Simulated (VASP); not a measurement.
# What spin-orbit coupling changes in ZrCu, part 2 of 4

Aim: run bands, DOS and a relaxation of ZrCu twice, without and with spin-orbit coupling. All runs use r2SCAN. Left out of this account: 1 further run (self-consistent run: a reference on another mesh). The start is a computed cell from the Materials Project.

VASP 6.6.1, plane waves and PAW; the level of theory is named at each step.

Still holding for the runs below: The k-mesh is coarse for a metal.

So far. Step 2 (Bands along the symmetry lines (r2SCAN)): There is no gap at this level.

### 3. Bands along the symmetry lines (r2SCAN + SOC)

This step: r2SCAN, spin-orbit coupling; plane waves and PAW (Zr_sv, Cu) (VASP 6.6.1).

The mesh alone shows little of the dispersion and can miss band extrema, so KPOINTS_OPT adds a path through the symmetry points after the self-consistent cycle. Spin-orbit coupling needs spinors and the noncollinear program, where each band holds one electron.

Input file INCAR:

```
SYSTEM = ZrCu
PREC = Accurate
ENCUT = 400
EDIFF = 1E-06
NELM = 100
ISMEAR = -1
SIGMA = 0.05
LREAL = .FALSE.
ALGO = Normal
METAGGA = R2SCAN
LASPH = .TRUE.
LNONCOLLINEAR = .TRUE.
MAGMOM = 0 0 0 0 0 0 0 0 0 0 0 0
NBANDS = 58
GGA_COMPAT = .FALSE.
LSORBIT = .TRUE.
LMAXMIX = 4
LORBIT = 11
LWAVE = .FALSE.
LCHARG = .FALSE.
KPAR = 4
```

Input file POSCAR:

```
ZrCu
1.0
    3.2421890000      0.0000000000      0.0000000000
    0.0000000000      4.1382160000      0.0000000000
   -1.5103620000      0.0000000000      5.2984990000
Zr Cu
2 2
Direct
    0.3525980000      0.7500000000      0.1936750000
    0.6474020000      0.2500000000      0.8063250000
    0.0592170000      0.7500000000      0.6376970000
    0.9407830000      0.2500000000      0.3623030000
```

Input file KPOINTS:

```
Automatic mesh
0
Gamma
8 7 5
0 0 0
```

Input file KPOINTS_OPT:

```
Line mode
16
Line-mode
Reciprocal
  0.00000000   0.00000000   0.00000000 GAMMA
  0.00000000   0.00000000   0.50000000 Y

  0.00000000   0.00000000   0.50000000 Y
 -0.45341460   0.00000000   0.71122155 H

 -0.45341460   0.00000000   0.71122155 H
 -0.50000000   0.00000000   0.50000000 C

 -0.50000000   0.00000000   0.50000000 C
 -0.50000000   0.50000000   0.50000000 E

 -0.50000000   0.50000000   0.50000000 E
 -0.54658540   0.50000000   0.28877845 M1

 -0.54658540   0.50000000   0.28877845 M1
 -0.50000000   0.50000000   0.00000000 A

 -0.50000000   0.50000000   0.00000000 A
 -0.50000000   0.00000000   0.00000000 X

 -0.50000000   0.00000000   0.00000000 X
 -0.54658540   0.00000000   0.28877845 H1

 -0.45341460   0.50000000   0.71122155 M
  0.00000000   0.50000000   0.50000000 D

  0.00000000   0.50000000   0.50000000 D
  0.00000000   0.50000000   0.00000000 Z

  0.00000000   0.00000000   0.50000000 Y
  0.00000000   0.50000000   0.50000000 D
```

The projector-augmented-wave data sets are Zr_sv and Cu (PBE family, release 64).

Run with:

```bash
mpirun -np 4 vasp_ncl
```

The log of the run:

```text
[banner, memory and clock lines left out]
running    4 mpi-ranks, on    1 nodes
 distrk:  each k-point on    1 cores,    4 groups
 distr:  one band on    1 cores,    1 groups

 POSCAR found type information on POSCAR ZrCu
 POSCAR found :  2 types and       4 ions
 [... a notice as in an earlier step ...]

 LDA part: xc-table for (None), standard interpolation
 POSCAR, INCAR and KPOINTS ok, starting setup
 FFT: planning ... GRIDC
 FFT: planning ... GRID_SOFT
 FFT: planning ... GRID
 WAVECAR not read
 entering main loop
       N       E                     dE             d eps       ncg     rms          rms(c)
DAV:   1     0.532274022637E+03    0.53227E+03   -0.17925E+04  9744   0.179E+03
DAV:   2     0.595623612662E-01   -0.53221E+03   -0.51438E+03 10600   0.509E+02
DAV:   3    -0.752255335248E+02   -0.75285E+02   -0.69123E+02 12868   0.206E+02
DAV:   4    -0.864321480262E+02   -0.11207E+02   -0.10936E+02 18190   0.713E+01
DAV:   5    -0.877586194110E+02   -0.13265E+01   -0.13218E+01 18728   0.201E+01    0.269E+01
DAV:   6    -0.753698093446E+02    0.12389E+02   -0.10622E+02 13126   0.218E+02    0.158E+01
DAV:   7    -0.678395222113E+02    0.75303E+01   -0.28278E+01 14226   0.742E+01    0.440E+00
DAV:   8    -0.681031062814E+02   -0.26358E+00   -0.64765E+00 15086   0.371E+01    0.540E+00
DAV:   9    -0.679361643679E+02    0.16694E+00   -0.40944E+00 15496   0.413E+01    0.285E+00
DAV:  10    -0.678185682553E+02    0.11760E+00   -0.46502E-01 15068   0.121E+01    0.843E-01
DAV:  11    -0.678245884125E+02   -0.60202E-02   -0.13301E-01 15528   0.323E+00    0.515E-01
DAV:  12    -0.678253494120E+02   -0.76100E-03   -0.15936E-02 16924   0.145E+00    0.307E-01
DAV:  13    -0.678253895485E+02   -0.40136E-04   -0.15034E-03 15224   0.402E-01    0.226E-01
DAV:  14    -0.678248143581E+02    0.57519E-03   -0.13854E-03 15164   0.584E-01    0.455E-02
DAV:  15    -0.678248289446E+02   -0.14587E-04   -0.24835E-04 16678   0.122E-01    0.223E-02
DAV:  16    -0.678248273352E+02    0.16094E-05   -0.21283E-05 16474   0.343E-02    0.140E-02
DAV:  17    -0.678248234734E+02    0.38618E-05   -0.10026E-05 12824   0.584E-02    0.182E-03
DAV:  18    -0.678248234034E+02    0.69995E-07   -0.30080E-06 11016   0.192E-02
   1 F= -.67824823E+02 E0= -.67809610E+02  d E =-.304267E-01  mag=     0.0000    -0.0000     0.0000
 Start KPOINTS_OPT (optional k-point list driver)
k-point batch [1-84\176]
       N       E                     dE             ncg
DAV:   1     0.313438515745E+05   -0.61603E+05     9752
DAV:   2    -0.138157387187E+05   -0.45160E+05    10592
DAV:   3    -0.200575709761E+05   -0.62418E+04    12794
DAV:   4    -0.207352686568E+05   -0.67770E+03    17288
DAV:   5    -0.207977986582E+05   -0.62530E+02    18152
DAV:   6    -0.208004225846E+05   -0.26239E+01    16176
DAV:   7    -0.208005720089E+05   -0.14942E+00    18032
DAV:   8    -0.208005757248E+05   -0.37159E-02    15520
DAV:   9    -0.208005759701E+05   -0.24531E-03    14640
DAV:  10    -0.208005759789E+05   -0.87298E-05     8896
DAV:  11    -0.208005759799E+05   -0.10654E-05     7408
DAV:  12    -0.208005759805E+05   -0.59749E-06     7232
[...]
k-point batch [169-176\176]
       N       E                     dE             ncg
DAV:   1     0.927987053021E+05   -0.38387E+04      936
DAV:   2     0.884390468328E+05   -0.43597E+04     1010
DAV:   3     0.877965323947E+05   -0.64251E+03     1156
DAV:   4     0.877102392415E+05   -0.86293E+02     1726
DAV:   5     0.877032028455E+05   -0.70364E+01     1728
DAV:   6     0.877029485598E+05   -0.25429E+00     1528
DAV:   7     0.877029351444E+05   -0.13415E-01     1648
DAV:   8     0.877029347184E+05   -0.42608E-03     1456
DAV:   9     0.877029346865E+05   -0.31845E-04     1448
DAV:  10     0.877029346847E+05   -0.18246E-05     1200
DAV:  11     0.877029346846E+05   -0.13142E-06      736
```

Elapsed: 21 min, on 4 MPI ranks of Intel Xeon Platinum 8259CL at 2.50GHz (Skylake/Cascade Lake), shared host; peak memory 3 GiB; 85 min of CPU time.

OUTCAR, selected parts (step 3):

```text
 Found     84 irreducible k-points:

   k-points           NKPTS =     84   k-points in BZ     NKDIM =     84   number of bands    NBANDS=     58

   NELECT =      46.0000    total number of electrons

 E-fermi :   8.3113

 k-point     1 :       0.0000    0.0000    0.0000
  band No.  band energies     occupation
    ...
     42       7.3552      1.00000
     43       7.6131      1.00000
     44       7.6131      1.00000
     45       8.1445      0.96566
     46       8.1445      0.96566
     47       9.0451      0.00000
     48       9.0451      0.00000
     49      10.5878      0.00000
     50      10.5878      0.00000
     51      10.8633      0.00000
    ...

 k-point     2 :       0.1250    0.0000   -0.0000
  band No.  band energies     occupation
    ...
     40       5.4264      1.00000
     41       7.2862      1.00000
     42       7.2862      1.00000
     43       7.7394      0.99999
     44       7.7394      0.99999
     45       8.3214      0.44967
     46       8.3214      0.44966
     47       9.0947      0.00000
     48       9.0947      0.00000
     49       9.5675      0.00000
    ...

  Total       -1.1031546     -1.4048954     -1.4716430      0.0000000      0.0000000      0.0557898
  in kB      -24.8623755    -31.6628669    -33.1671925      0.0000000      0.0000000      1.2573652
  external PRESSURE =     -29.8974783 kB  Pullay stress =       0.0000000 kB

 POSITION                                       TOTAL-FORCE (eV/Angst)
 -----------------------------------------------------------------------------------
      0.85067      3.10366      1.02619        -0.066880      0.000000      0.146986
      0.88116      1.03455      4.27231         0.066880      0.000000     -0.146986
     -0.77116      3.10366      3.37884         0.097736      0.000000      0.030334
      2.50299      1.03455      1.91966        -0.097736      0.000000     -0.030334
 -----------------------------------------------------------------------------------
    total drift:                                0.000000      0.000000     -0.000000

  FREE ENERGIE OF THE ION-ELECTRON SYSTEM (eV)
  ---------------------------------------------------
  free  energy   TOTEN  =       -67.8248234034 eV

  energy  without entropy=      -67.7943967150  energy(sigma->0) =      -67.80961006

 Spin-Orbit-Coupling matrix elements
 Ion:    1  E_soc:     -0.1358795
 Ion:    2  E_soc:     -0.1358795
 Ion:    3  E_soc:     -0.0132147
 Ion:    4  E_soc:     -0.0132147

 total charge
# of ion       s       p       d       tot
------------------------------------------
    1        2.195   5.981   1.505   9.680
    2        2.195   5.981   1.505   9.680
    3        0.566   0.442   9.096  10.103
    4        0.566   0.442   9.096  10.103
--------------------------------------------------
tot          5.521  12.845  21.201  39.567

 magnetization (x)
# of ion       s       p       d       tot
------------------------------------------
    1        0.000   0.000   0.000   0.000
    2        0.000   0.000   0.000   0.000
    3        0.000   0.000   0.000   0.000
    4        0.000   0.000   0.000   0.000
--------------------------------------------------
tot          0.000   0.000   0.000   0.000

 magnetization (y)
# of ion       s       p       d       tot
------------------------------------------
    1        0.000  -0.000  -0.000  -0.000
    2        0.000  -0.000  -0.000  -0.000
    3        0.000  -0.000  -0.000  -0.000
    4        0.000  -0.000  -0.000  -0.000
--------------------------------------------------
tot          0.000  -0.000  -0.000  -0.000

 magnetization (z)
# of ion       s       p       d       tot
------------------------------------------
    1        0.000   0.000   0.000   0.000
    2        0.000   0.000   0.000   0.000
    3        0.000   0.000   0.000   0.000
    4        0.000   0.000   0.000   0.000
--------------------------------------------------
tot          0.000   0.000   0.000   0.000

[... 8 parts as in an earlier step ...]

[... 5 further parts left out ...]
```

Numbers from this step:

```yaml
electronic_steps: 18
bands: 58
free_energy_toten: -67.8248 eV
energy_at_zero_smearing: -67.8096 eV
fermi_energy: 8.311 eV
pressure: -2.990 GPa
```

On-site spin-orbit energy by atom:

| atom | on-site spin-orbit energy (eV) |
| --- | --- |
| Zr1 | -0.136 |
| Zr2 | -0.136 |
| Cu3 | -0.013 |
| Cu4 | -0.013 |

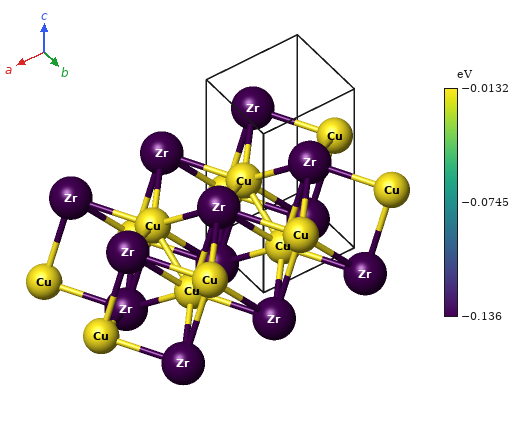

Atoms coloured by on-site spin-orbit energy. 3×2×1 cells are drawn.

Electronic bands along the path, in eV, zero at the Fermi level; # counts the bands kept:

| point | #29 | #30 | #31 | #32 | #33 | #34 | #35 | #36 |
| --- | --- | --- | --- | --- | --- | --- | --- | --- |
| Γ | -0.17 | -0.17 | 0.73 | 0.73 | 2.28 | 2.28 | 2.55 | 2.55 |
| Y | -0.06 | -0.06 | 0.73 | 0.73 | 0.79 | 0.79 | 2.28 | 2.28 |
| H | -0.12 | -0.12 | 0.42 | 0.42 | 0.58 | 0.58 | 1.64 | 1.64 |
| C | -0.12 | -0.12 | 0.36 | 0.36 | 0.48 | 0.48 | 1.03 | 1.03 |
| E | -0.37 | -0.37 | -0.37 | -0.37 | 0.23 | 0.23 | 0.23 | 0.23 |
| M1 | -0.32 | -0.32 | -0.30 | -0.30 | 0.48 | 0.48 | 0.53 | 0.53 |
| A | -0.44 | -0.44 | -0.44 | -0.44 | 0.31 | 0.31 | 0.31 | 0.31 |
| X | 0.05 | 0.05 | 0.19 | 0.19 | 0.32 | 0.32 | 1.07 | 1.07 |
| H1 | -0.12 | -0.12 | 0.42 | 0.42 | 0.58 | 0.58 | 1.64 | 1.64 |
| jump to M | -0.32 | -0.32 | -0.30 | -0.30 | 0.48 | 0.48 | 0.53 | 0.53 |
| D | 0.52 | 0.52 | 0.52 | 0.52 | 2.17 | 2.17 | 2.17 | 2.17 |
| Z | -0.06 | -0.06 | -0.06 | -0.06 | 1.55 | 1.55 | 1.55 | 1.55 |
| jump to Y | -0.06 | -0.06 | 0.73 | 0.73 | 0.79 | 0.79 | 2.28 | 2.28 |
| D | 0.52 | 0.52 | 0.52 | 0.52 | 2.17 | 2.17 | 2.17 | 2.17 |

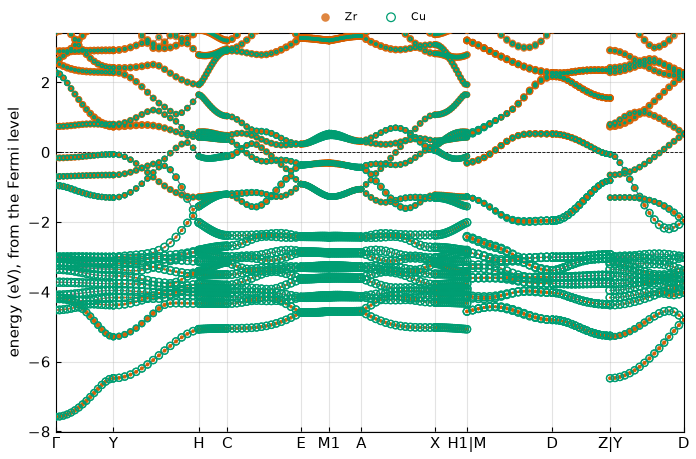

Electronic bands along the path; dots are coloured as in the legend, and their area grows with the weight.

Force by atom:

| atom | x (eV/Å) | y (eV/Å) | z (eV/Å) | size |
| --- | --- | --- | --- | --- |
| Zr1 | -0.067 | 0.000 | 0.147 | 0.161 |
| Zr2 | 0.067 | 0.000 | -0.147 | 0.161 |
| Cu3 | 0.098 | 0.000 | 0.030 | 0.102 |
| Cu4 | -0.098 | 0.000 | -0.030 | 0.102 |

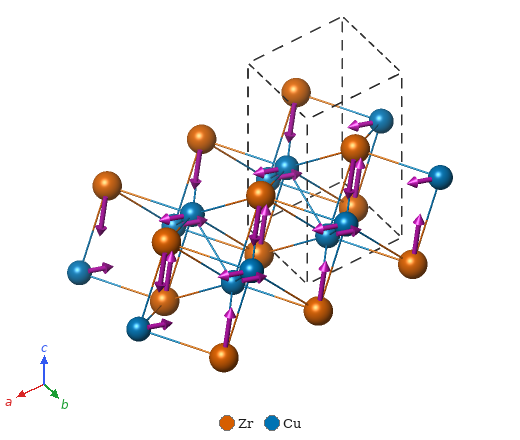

Force as arrows, the longest 0.161 eV/Å. 3×2×1 cells are drawn.

There is no gap at this level. Without the coupling there was no gap either. The run took 6.2 times the core time, with 58 spinor bands against 37.

### 4. Total and projected DOS (r2SCAN)

This step: r2SCAN; plane waves and PAW (Zr_sv, Cu) (VASP 6.6.1).

Here the states are counted by energy and projected on the atoms.

Input file INCAR:

```
SYSTEM = ZrCu
PREC = Accurate
ENCUT = 400
EDIFF = 1E-06
NELM = 100
ISMEAR = -5
SIGMA = 0.05
LREAL = .FALSE.
ALGO = Normal
METAGGA = R2SCAN
LASPH = .TRUE.
NBANDS = 37
LORBIT = 11
LWAVE = .FALSE.
LCHARG = .FALSE.
KPAR = 4
NEDOS = 2001
```

POSCAR is that of step 3.

KPOINTS is that of step 3.

Run with:

```bash
mpirun -np 4 vasp_std
```

The log of the run:

```text
[... set-up lines as in an earlier step ...]
 entering main loop
       N       E                     dE             d eps       ncg     rms          rms(c)
DAV:   1     0.413576732243E+03    0.41358E+03   -0.18207E+04  6373   0.140E+03
DAV:   2    -0.353768804662E+02   -0.44895E+03   -0.42460E+03  6475   0.383E+02
DAV:   3    -0.806976585905E+02   -0.45321E+02   -0.41621E+02  8882   0.124E+02
DAV:   4    -0.873414616493E+02   -0.66438E+01   -0.63789E+01 11088   0.317E+01
DAV:   5    -0.876463598724E+02   -0.30490E+00   -0.30461E+00  8939   0.674E+00    0.269E+01
DAV:   6    -0.755844145913E+02    0.12062E+02   -0.79407E+01  8707   0.170E+02    0.164E+01
DAV:   7    -0.676873257342E+02    0.78971E+01   -0.22051E+01  8958   0.585E+01    0.398E+00
DAV:   8    -0.677667438177E+02   -0.79418E-01   -0.24888E+00  9416   0.233E+01    0.361E+00
DAV:   9    -0.677423440080E+02    0.24400E-01   -0.13514E+00  9088   0.219E+01    0.235E+00
DAV:  10    -0.676519510236E+02    0.90393E-01   -0.24125E-01  8057   0.933E+00    0.490E-01
DAV:  11    -0.676606596490E+02   -0.87086E-02   -0.26489E-02  8411   0.110E+00    0.198E-01
DAV:  12    -0.676607873867E+02   -0.12774E-03   -0.11690E-03  9809   0.324E-01    0.253E-02
DAV:  13    -0.676607953162E+02   -0.79295E-05   -0.58622E-05  9624   0.605E-02    0.257E-02
DAV:  14    -0.676608082652E+02   -0.12949E-04   -0.15305E-05  8960   0.438E-02    0.104E-02
DAV:  15    -0.676608069425E+02    0.13227E-05   -0.54215E-06  7555   0.443E-02    0.140E-03
DAV:  16    -0.676608073486E+02   -0.40608E-06   -0.38137E-07  4304   0.660E-03
   1 F= -.67660807E+02 E0= -.67660807E+02  d E =0.000000E+00
 -----------------------------------------------------------------------------
|                                                                             |
|           W    W    AA    RRRRR   N    N  II  N    N   GGGG   !!!           |
|           W    W   A  A   R    R  NN   N  II  NN   N  G    G  !!!           |
|           W    W  A    A  R    R  N N  N  II  N N  N  G       !!!           |
|           W WW W  AAAAAA  RRRRR   N  N N  II  N  N N  G  GGG   !            |
|           WW  WW  A    A  R   R   N   NN  II  N   NN  G    G                |
|           W    W  A    A  R    R  N    N  II  N    N   GGGG   !!!           |
|                                                                             |
|     Tetrahedron method does not include variations of the Fermi             |
|     occupations, so forces and stress will be inaccurate. We suggest        |
|     using a different smearing scheme ISMEAR = 1 or 2 for metals in         |
|     relaxations.                                                            |
|                                                                             |
 -----------------------------------------------------------------------------
```

The job ended after 2.1 min (4 MPI ranks; peak memory 0.98 GiB).

OUTCAR, selected parts (step 4):

```text
 Found     84 irreducible k-points:

   NELECT =      46.0000    total number of electrons

 E-fermi :   8.2965

 k-point     1 :       0.0000    0.0000    0.0000
  band No.  band energies     occupation
    ...
     19       5.2647      2.00000
     20       5.2813      2.00000
     21       7.3553      2.00000
     22       7.6112      2.00000
     23       8.1434      2.03854
     24       9.0458      0.00000
     25      10.5937      0.00000
     26      10.8618      0.00000
     27      10.9411      0.00000
     28      11.1973      0.00000
    ...

 k-point     2 :       0.1250    0.0000   -0.0000
  band No.  band energies     occupation
    ...
     19       5.2766      2.00000
     20       5.4118      2.00000
     21       7.2860      2.00000
     22       7.7379      2.00000
     23       8.3203      1.75897
     24       9.0952      0.00000
     25       9.5691      0.00000
     26      10.5032      0.00000
     27      10.5344      0.00000
     28      11.0859      0.00000
    ...

  Total       -1.2145327     -1.4038272     -1.5113734      0.0000000      0.0000000      0.0619349
  in kB      -27.3725614    -31.6387917    -34.0626168      0.0000000      0.0000000      1.3958588
  external PRESSURE =     -31.0246567 kB  Pullay stress =       0.0000000 kB

 POSITION                                       TOTAL-FORCE (eV/Angst)
 -----------------------------------------------------------------------------------
      0.85067      3.10366      1.02619        -0.066876      0.000000      0.166724
      0.88116      1.03455      4.27231         0.066876      0.000000     -0.166724
     -0.77116      3.10366      3.37884         0.098472      0.000000      0.021374
      2.50299      1.03455      1.91966        -0.098472      0.000000     -0.021374
 -----------------------------------------------------------------------------------
    total drift:                                0.000000      0.000000     -0.000000

  FREE ENERGIE OF THE ION-ELECTRON SYSTEM (eV)
  ---------------------------------------------------
  free  energy   TOTEN  =       -67.6608073486 eV

  energy  without entropy=      -67.6608073486  energy(sigma->0) =      -67.66080735

 total charge
# of ion       s       p       d       tot
------------------------------------------
    1        2.195   5.980   1.504   9.679
    2        2.195   5.980   1.504   9.679
    3        0.566   0.443   9.095  10.104
    4        0.566   0.443   9.095  10.104
--------------------------------------------------
tot          5.522  12.846  21.198  39.566

[... 9 parts as in an earlier step ...]

[... 5 further parts left out ...]
```

At this level the cell is under a tension of 3.1 GPa, so at these settings it is away from equilibrium. With tetrahedra the forces and stress of a metal are not exact derivatives of the energy.

This step gave:

| Property | Result |
| --- | --- |
| electronic steps | 16 |
| bands | 37 |
| free energy (TOTEN) | -67.6608 eV |
| Fermi energy | 8.296 eV |
| pressure | -3.102 GPa |
| DOS at the Fermi level | 2.954 states/eV/cell |

The density of states has structure finer than the step of the table below, so its rows give means over 1 eV, whole bins alone (the curve runs from -12.0 to 3.82 eV). Peaks (eV: height): total -4.1: 16.1, -3.5: 16.4, -3.1: 21.8, -0.2: 6.83; Cu d -4.1: 12.3, -3.5: 13.7, -3.1: 19.4; Zr d -0.2: 2.68, 0.7: 2.11, 2.8: 3.04, 3.5: 3.80; Cu p -3.9: 0.22, -1.1: 0.381, -0.2: 0.553, 0.5: 0.377; Cu s -5.1: 0.476, -4.3: 0.328, -2.6: 0.419.

States under -12.0 eV and over 3.8 eV are left out. Density of states against energy, zero at the Fermi level; means over each step; values in states/eV/cell:

| energy (eV) | total | Cu d | Zr d | Cu p | Cu s | Zr s |
| --- | --- | --- | --- | --- | --- | --- |
| -9 | 0 | 0 | 0 | 0 | 0 | 0 |
| -8 | 4.5e-4 | 0 | 0 | 8.0e-7 | 1.4e-4 | 5.7e-5 |
| -7 | 0.257 | 0.00253 | 0.00162 | 0.00384 | 0.0794 | 0.0289 |
| -6 | 0.682 | 0.0347 | 0.0196 | 0.0192 | 0.206 | 0.0522 |
| -5 | 1.55 | 0.429 | 0.118 | 0.0413 | 0.326 | 0.0518 |
| -4 | 10.6 | 8.18 | 0.437 | 0.121 | 0.166 | 0.117 |
| -3 | 10.2 | 8.35 | 0.386 | 0.133 | 0.158 | 0.0575 |
| -2 | 1.46 | 0.499 | 0.249 | 0.0945 | 0.105 | 0.0335 |
| -1 | 3.07 | 0.447 | 0.963 | 0.298 | 0.0612 | 0.0592 |
| 0 | 3.88 | 0.433 | 1.57 | 0.296 | 0.0288 | 0.0153 |
| 1 | 3.34 | 0.352 | 1.58 | 0.234 | 0.0146 | 0.0134 |
| 2 | 2.00 | 0.151 | 1.26 | 0.0793 | 0.00721 | 0.00975 |
| 3 | 3.55 | 0.206 | 2.47 | 0.101 | 0.0111 | 0.0201 |

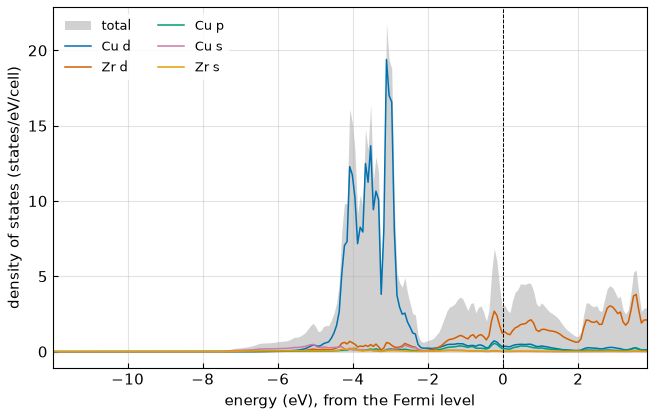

Density of states against energy.

Force by atom:

| atom | x (eV/Å) | y (eV/Å) | z (eV/Å) | size |
| --- | --- | --- | --- | --- |
| Zr1 | -0.067 | 0.000 | 0.167 | 0.180 |
| Zr2 | 0.067 | 0.000 | -0.167 | 0.180 |
| Cu3 | 0.098 | 0.000 | 0.021 | 0.101 |
| Cu4 | -0.098 | 0.000 | -0.021 | 0.101 |

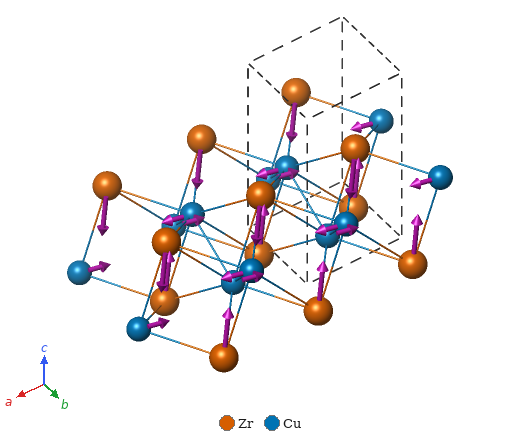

Force as arrows, the longest 0.180 eV/Å. 3×2×1 cells are drawn.

Of the states within 0.3 eV of the Fermi level, the largest shares in the PAW spheres are Zr d 41 %, Cu d 11 % and Cu p 7 %. The rest lies in smaller channels or between the spheres.

[end of part 2 of 4]

[Lines on the potential files, build, host, timing and source positions are cut from VASP's logs without a mark.]

[Logs are printed without paths, hosts, clocks, repeated set-up lines and the standing remarks that a program may print on its own settings, such as how far it seeks lower states.]

[Hosts, paths, dates, database ids (printed as entryN), source tags and the programs' standing remarks are cut or masked in the printed files.]

[A measured line is paired with the nearest computed mode of its activity, which favours agreement.]

[In band tables of VASP the shares of atoms and orbitals are scaled to a sum of 1 inside the atoms' spheres.]
